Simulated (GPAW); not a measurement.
## BaF2 (Frankdicksonite): one start, several treatments of the self-energy

Wanted: the gap of BaF2 (Frankdicksonite) under several approximations, with cost.

Method: PBE and many-body steps on it, plane waves, in GPAW 26.7.0.

## (1) Starting point

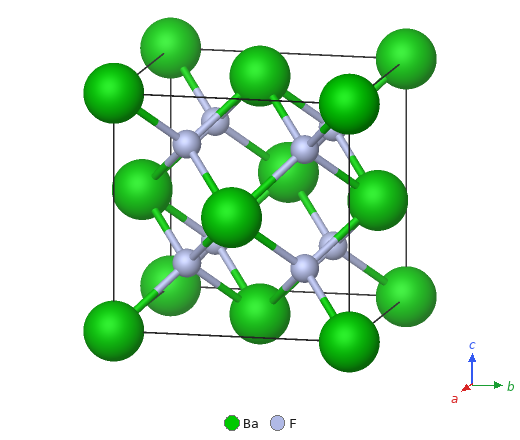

The starting structure, seen slightly off an axis (barium green, fluorine light blue). This picture shows the conventional cell, with its axes. Some periodic images of atoms are drawn too.

Coordinates:

```cif
data_structure
_symmetry_space_group_name_H-M 'Fm-3m'
_symmetry_Int_Tables_number 225
_cell_length_a 6.2001
_cell_length_b 6.2001
_cell_length_c 6.2001
_cell_angle_alpha 90.000
_cell_angle_beta 90.000
_cell_angle_gamma 90.000
_cell_volume 238.34
loop_
_atom_site_label
_atom_site_type_symbol
_atom_site_symmetry_multiplicity
_atom_site_Wyckoff_symbol
_atom_site_fract_x
_atom_site_fract_y
_atom_site_fract_z
_atom_site_occupancy
Ba1 Ba 4 a 0.00000 0.00000 0.00000 1
F1 F 8 c 0.25000 0.75000 0.75000 1
```

The cell and positions come from the Crystallography Open Database and are kept as given unless a step says otherwise. Spin-orbit coupling is left out unless a step names it.

## (2) Empty states on the mesh, 4×4×4 mesh, 145 bands

This step: GPAW 26.7.0; DFT, PBE, plane waves, PAW.

The sums over transitions need many empty states on a uniform mesh; this step solves for them.

File run.py:

```python
import json
import numpy as np
from gpaw.mpi import world
from gpaw import GPAW

calc = GPAW('gs.gpw').fixed_density(kpts={'size': (4, 4, 4), 'gamma': True},
    parallel={'domain': 1, 'band': 1},
    txt='nscf.txt')
calc.diagonalize_full_hamiltonian(nbands=145)
calc.write('full.gpw', mode='all')
res = {}
kpts = calc.get_ibz_k_points()
res['kpts'] = kpts
res['eigenvalues'] = [calc.get_eigenvalues(kpt=k) for k in range(len(kpts))]
res['n_electrons'] = calc.get_number_of_electrons()

if world.rank == 0:
    with open('result.json', 'w') as f:
        json.dump(res, f, default=lambda x: x.tolist())
```

Run with:

```bash
> mpirun -n 4 gpaw python run.py
```

Numbers of over 12 decimals in the logs are rounded to 6 here.

The program printed:

```text
Diagonalizing LCAO Hamiltonian
Converting LCAO to pw mode
convergence criteria:
- Maximum integral of absolute [eigenst]ate change: 4e-08 eV^2 / valence electron
maximum number of iterations: 100

SCF iterations
|iter     |     time |      energy | eigst |  dens |
|iter:   1|  |             | +2.12 |       |
|iter:   2|  |             | +0.83 |       |
|iter:   3|  |             | +0.07 |       |
[...]
|iter:   9|  |             | -6.14 |       |
|iter:  10|  |             | -7.05 |       |
|iter:  11|  |             | -7.98c|       |
SCF steps: 11
  __  _  _
 | _ |_)|_||  |
 |__||  | ||/\| - 26.7.0

Input parameters:
  mode=PW(ecut=600.0),
  convergence={'density': 1e-06, 'bands': -3},
  gpts=array([25, 25, 25]),
  kpts=MonkhorstPack(size=(4, 4, 4), gamma=True),
  maxiter=100,
  nbands=19,
  occupations=Occupations(name='fermi-dirac', width=0.001, fixmagmom=False),
  parallel={'domain': 1, 'band': 1},
  xc=XC(name='PBE')
Matrix size: 1996x1996
# Writing to full.gpw (mode='all')
  [... matrices ...]

timing:  # [seconds]
  Total: 12.881  # ━━━━━━━━━━━━━━━━━━━━━━━━━━━━━━━━━━━━━━━━━━━━━━━━━━━━━━━━━━
```

The job ended after 16 s (4 MPI ranks of Arm Neoverse V2, shared host; peak memory 1.9 GiB; 65 s of CPU time).

Numbers from this step:

```
gap                                                           : 6.783 eV
k of the valence top                                          : 0.5, 0.25, 0.25
k of the conduction bottom                                    : 0, 0, 0
least direct gap                                              : 6.865 eV
k points computed                                             : 8
lowest point of the top converged band, above the valence top : 93.7073 eV
```

On this mesh the gap is 6.783 eV.

## (3) G0W0, Godby-Needs plasmon pole

G0W0 replaces the xc potential by the self-energy, built once from these orbitals. Only a window of levels is corrected, while the sums run over the empty bands that the input names.

This step: G0W0 with a vertex from the rALDA kernel on PBE, plane waves, PAW.

File run.py:

```python
import json
import numpy as np
from gpaw.mpi import world
from gpaw.response.g0w0 import G0W0

gw = G0W0('full.gpw',
    filename='gw',
    kpts=[0, 4],
    bands=(10, 14),
    ecut=100,
    nbands=135,
    integrate_gamma='WS',
    ppa=True,
    xc='rALDA',
    fxc_mode=None,
    fxc_modes=['GWP', 'GWS', 'GWG'],
    do_GW_too=True)
gw.calculate()
res = {mode: {k: v for k, v in r.items() if k != 'sigma_eskwn'}
       for mode, r in gw.all_results.items()}

if world.rank == 0:
    with open('result.json', 'w') as f:
        json.dump(res, f, default=lambda x: x.tolist())
```

Run with:

```bash
> mpirun -n 4 gpaw python run.py
```

The program printed:

```text
Using integrator: PointIntegrator
FrequencyGridDescriptor(from 0.000+0.000j to 0.000+27.211j eV, 2 points)
Nonperiodic BCs:  [False False False]
Using integrator: PointIntegrator
FrequencyGridDescriptor(from 0.000+0.000j to 0.000+27.211j eV, 2 points)
Nonperiodic BCs:  [False False False]
  ___  _ _ _
 |   || | | |
 | | || | | |
 |__ ||_____|
 |___|

BZ k-points: Symmetries present (total): 48

  [... matrices ...]
64 k-points: 4 x 4 x 4 Monkhorst-Pack grid + [1/8,1/8,1/8]
8 k-points in the irreducible part of the Brillouin zone
       k-points in crystal coordinates                weights
   0:     0.00000000    0.00000000    0.00000000          1/64
   1:     0.25000000    0.25000000    0.00000000          6/64
   2:     0.25000000    0.25000000    0.25000000          8/64
   3:     0.50000000    0.25000000   -0.25000000          6/64
   4:     0.50000000    0.25000000    0.25000000         12/64
   5:     0.50000000    0.50000000    0.00000000          3/64
   6:     0.50000000    0.50000000    0.25000000         24/64
   7:     0.50000000    0.50000000    0.50000000          4/64

Distributing spins, k-points and bands (1 x 2 x 4) over 4 processes
Number of blocks: 1

Quasi particle states:
k-points (IBZ indices): [0, 4]
Band range: (10, 14)
  [... matrices ...]
Computational parameters:
Plane wave cut-off: 100 eV
Number of bands: 135
Coulomb cutoff: None
Broadening: 0.1 eV

fxc modes: GW, GWG, GWP, GWS
Kernel: rALDA
Using Godby-Needs plasmon-pole approximation:
  Fitting energy: i*E0, E0 = 1.000 Hartree
Summing all q:

Calculating screened Coulomb potential
No Coulomb truncation
FrequencyGridDescriptor(from 0.000+0.000j to 0.000+27.211j eV, 2 points)
Removing empty qpoint cache files...

Calculating chi0 body with:
    Ground state adapter containing:
    Number of spins: 1
    Number of kpoints: 64
    Number of irreducible kpoints: 8
    Number of completely occupied states: 12
    Number of partially occupied states: 12
    Occupied states memory: 2.861023 M / cpu

    Linear response parametrization:
    q_c: [0.0, 0.0, 0.0]
    Number of frequency points: 2
    Planewave cutoff: 100.0
    Number of bands: 135
    Number of planewaves: 137
    Broadening (eta): 1e-06
    comm.size: 4
    kncomm.size: 4
    blockcomm.size: 1

    Memory estimate of potentially large arrays:
        chi0_wGG: 0.572784 M / cpu
Integrating chi0 body.

Symmetries of q_c:
    Direct symmetries (Uq -> q): 48
    Indirect symmetries (TUq -> q): 0
In total 48 allowed symmetries.

  [... matrices ...]
8 groups of equivalent kpoints. 87.5% reduction.

Integral kind: response function
Integrating chi0 head and wings.

Symmetries of q_c:
    Direct symmetries (Uq -> q): 48
    Indirect symmetries (TUq -> q): 0
In total 48 allowed symmetries.

  [... matrices ...]
8 groups of equivalent kpoints. 87.5% reduction.

Integral kind: response function wings
Calculating rALDA kernel at 100.0 eV cutoff
q point 0 complete
q point 1 complete
q point 2 complete
q point 3 complete
q point 4 complete
q point 5 complete
q point 6 complete
q point 7 complete

Calculating chi0 body with:
    Ground state adapter containing:
    Number of spins: 1
    Number of kpoints: 64
[... the further q-points ...]

Results:
f:      Occupation numbers
eps:     KS-eigenvalues [eV]
vxc:     KS vxc [eV]
exx:     Exact exchange [eV]
sigma:   Self-energies [eV]
dsigma:  Self-energy derivatives
Z:       Renormalization factors
qp:      QP-energies [eV]

k-point 0 (0): (0.000, 0.000, 0.000)                GWP
band       f     eps     vxc     exx   sigma  dsigma       Z      qp
                                                                  GWP
  10   1.000   1.765 -23.265 -30.716   5.396  -0.274   0.785   0.151
  11   1.000   1.765 -23.265 -30.716   5.396  -0.274   0.785   0.151
  12   0.000   8.630  -8.654  -4.777  -3.194  -0.130   0.885   9.235
  13   0.000  11.054 -11.564  -6.287  -3.545  -0.146   0.873  12.565
                                                                  GWS
  10   1.000   1.765 -23.265 -30.716   5.077  -0.242   0.805  -0.147
  11   1.000   1.765 -23.265 -30.716   5.077  -0.242   0.805  -0.147
[...]
GWG
[...]
GW
[...]
k-point 1 (4): (0.500, 0.250, 0.250)                GWP
band       f     eps     vxc     exx   sigma  dsigma       Z      qp
                                                                  GWP
[...]
GWS
[...]
GWG
[...]
GW
[...]
11   1.000   1.847 -23.589 -30.969   5.089  -0.255   0.797   0.022
  12   0.000  10.046  -9.883  -5.646  -2.977  -0.132   0.883  11.159
  13   0.000  11.043 -12.045  -6.929  -3.228  -0.142   0.876  12.696
```

Run time: 2.1 min. Hardware: 4 MPI ranks; peak memory 3.2 GiB.

This step gave:

```yaml
gap_with_the_vertex_in_the_polarisability: 8.965 eV
gap_with_the_vertex_in_the_self_energy: 9.912 eV
gap_with_the_vertex_in_both: 9.577 eV
g0w0_gap_on_the_points_computed: 9.351 eV
least_direct_g0w0_gap_on_the_computed_points: 9.470 eV
z_at_the_valence_top: 0.7969
z_at_the_conduction_bottom: 0.8920
starting_gap_on_the_mesh: 6.783 eV
k_of_the_valence_top: 0.5, 0.25, 0.25
k_of_the_conduction_bottom: 0, 0, 0
```

The gap on the mesh goes from 6.78 eV to 9.35 eV, a correction of +2.57 eV.

## (4) G0W0 with rALDA vertex

run.py: that of step 3 with these lines changed.

```diff
@@ -9,4 +9,4 @@
     bands=(10, 14),
-    ecut=100,
-    nbands=135,
+    ecut=60,
+    nbands=62,
     integrate_gamma='WS',
@@ -14,5 +14,3 @@
     xc='rALDA',
-    fxc_mode=None,
-    fxc_modes=['GWP', 'GWS', 'GWG'],
-    do_GW_too=True)
+    fxc_mode='GWG')
 gw.calculate()
```

Run with:

```bash
> mpirun -n 4 gpaw python run.py
```

The program printed:

```text
Using integrator: PointIntegrator
FrequencyGridDescriptor(from 0.000+0.000j to 0.000+27.211j eV, 2 points)
Nonperiodic BCs:  [False False False]
Using integrator: PointIntegrator
FrequencyGridDescriptor(from 0.000+0.000j to 0.000+27.211j eV, 2 points)
Nonperiodic BCs:  [False False False]
  ___  _ _ _
 |   || | | |
 | | || | | |
 |__ ||_____|
 |___|

BZ k-points: Symmetries present (total): 48

  [... matrices ...]
64 k-points: 4 x 4 x 4 Monkhorst-Pack grid + [1/8,1/8,1/8]
8 k-points in the irreducible part of the Brillouin zone
       k-points in crystal coordinates                weights
   0:     0.00000000    0.00000000    0.00000000          1/64
   1:     0.25000000    0.25000000    0.00000000          6/64
   2:     0.25000000    0.25000000    0.25000000          8/64
[...]
6:     0.50000000    0.50000000    0.25000000         24/64
   7:     0.50000000    0.50000000    0.50000000          4/64

Distributing spins, k-points and bands (1 x 2 x 4) over 4 processes
Number of blocks: 1

Quasi particle states:
k-points (IBZ indices): [0, 4]
Band range: (10, 14)
  [... matrices ...]
Computational parameters:
Plane wave cut-off: 60 eV
Number of bands: 62
Coulomb cutoff: None
Broadening: 0.1 eV

fxc modes: GWG
Kernel: rALDA
Using Godby-Needs plasmon-pole approximation:
  Fitting energy: i*E0, E0 = 1.000 Hartree
Summing all q:

Calculating screened Coulomb potential
No Coulomb truncation
FrequencyGridDescriptor(from 0.000+0.000j to 0.000+27.211j eV, 2 points)
Removing empty qpoint cache files...

Calculating chi0 body with:
    Ground state adapter containing:
    Number of spins: 1
    Number of kpoints: 64
    Number of irreducible kpoints: 8
    Number of completely occupied states: 12
    Number of partially occupied states: 12
[...]
q_c: [0.0, 0.0, 0.0]
    Number of frequency points: 2
    Planewave cutoff: 60.0
    Number of bands: 62
    Number of planewaves: 59
    Broadening (eta): 1e-06
    comm.size: 4
    kncomm.size: 4
    blockcomm.size: 1

    Memory estimate of potentially large arrays:
        chi0_wGG: 0.106232 M / cpu
Integrating chi0 body.

Symmetries of q_c:
    Direct symmetries (Uq -> q): 48
    Indirect symmetries (TUq -> q): 0
In total 48 allowed symmetries.

  [... matrices ...]
8 groups of equivalent kpoints. 87.5% reduction.

Integral kind: response function
Integrating chi0 head and wings.

Symmetries of q_c:
    Direct symmetries (Uq -> q): 48
    Indirect symmetries (TUq -> q): 0
In total 48 allowed symmetries.

  [... matrices ...]
8 groups of equivalent kpoints. 87.5% reduction.

Integral kind: response function wings
Calculating rALDA kernel at 60.0 eV cutoff
q point 0 complete
q point 1 complete
q point 2 complete
[...]
q point 6 complete
q point 7 complete

Calculating chi0 body with:
    Ground state adapter containing:
    Number of spins: 1
    Number of kpoints: 64
[... the further q-points ...]

Results:
f:      Occupation numbers
eps:     KS-eigenvalues [eV]
vxc:     KS vxc [eV]
exx:     Exact exchange [eV]
sigma:   Self-energies [eV]
dsigma:  Self-energy derivatives
Z:       Renormalization factors
qp:      QP-energies [eV]

k-point 0 (0): (0.000, 0.000, 0.000)                GWG
band       f     eps     vxc     exx   sigma  dsigma       Z      qp
                                                                  GWG
  10   1.000   1.765 -23.265 -30.716   5.152  -0.245   0.803  -0.082
  11   1.000   1.765 -23.265 -30.716   5.152  -0.245   0.803  -0.082
  12   0.000   8.630  -8.654  -4.777  -2.530  -0.106   0.904   9.847
[...]
k-point 1 (4): (0.500, 0.250, 0.250)                GWG
band       f     eps     vxc     exx   sigma  dsigma       Z      qp
                                                                  GWG
[...]
12   0.000  10.046  -9.883  -5.646  -2.457  -0.117   0.895  11.639
  13   0.000  11.043 -12.045  -6.929  -2.683  -0.127   0.887  13.202
```

Elapsed: 30 s, on 4 MPI ranks; peak memory 2.1 GiB.

Numbers from this step:

```
quasiparticle gap on the points computed              : 9.816 eV
least direct quasiparticle gap on the computed points : 9.929 eV
Z at the valence top                                  : 0.8040
Z at the conduction bottom                            : 0.9042
starting gap on the mesh                              : 6.783 eV
k of the valence top                                  : 0.5, 0.25, 0.25
k of the conduction bottom                            : 0, 0, 0
```

Against G0W0 in GPAW (4×4×4 mesh, 135 bands, screening to 100 eV, Godby-Needs plasmon pole), the gap moves by +0.465 eV.

## (5) The runs together

Times are wall times on 4 MPI ranks of Arm Neoverse V2, shared host, good to a factor of about two.

```
                           run   mesh  bands  screening cutoff (eV)  DFT gap (eV)  gap on the mesh (eV)  direct (eV)     time
G0W0, Godby-Needs plasmon pole  4×4×4    135                    100         6.783                 9.351        9.470  2.1 min
        G0W0 with rALDA vertex  4×4×4     62                     60         6.783                 9.816        9.929     30 s
```

## (6) Results

```yaml
g0w0_godby_needs_plasmon_pole: 9.351 eV
g0w0_with_ralda_vertex: 9.816 eV
known_limits: not at the basis limit; no spin-orbit coupling
```

G0W0 with rALDA vertex: +0.465 eV against G0W0, Godby-Needs plasmon pole, at other bands or cutoff, so not like for like. With the rALDA kernel as a vertex the gap is 8.96 eV (in the polarisability), 9.91 eV (in the self-energy) and 9.58 eV (in both), against 9.35 eV without. Bands and cutoff are finite, so the gap is not at the basis limit. The miss can reach some tenths of an eV and take either sign; the mesh is an error of its own. These stock PAW sets were not made for GW. In the G0W0 runs levels were corrected at 2 k points alone, so a gap called «on the mesh» is the least over those, and an edge elsewhere would be missed. The many-body steps are scalar-relativistic: spin-orbit coupling is not in them.

[Paths, hosts, dates, memory and timing lines, banners, echoed tables and standing remarks are left out of the program output.]

[Logs are printed without paths, hosts, clocks, repeated set-up lines and the standing remarks that a program may print on its own settings, such as how far it seeks lower states.]

[Runs of the session that timed out or met a known fault of the program may be left out.]

[Hosts, paths, dates, database ids (printed as entryN), source tags and the programs' standing remarks are cut or masked in the printed files.]
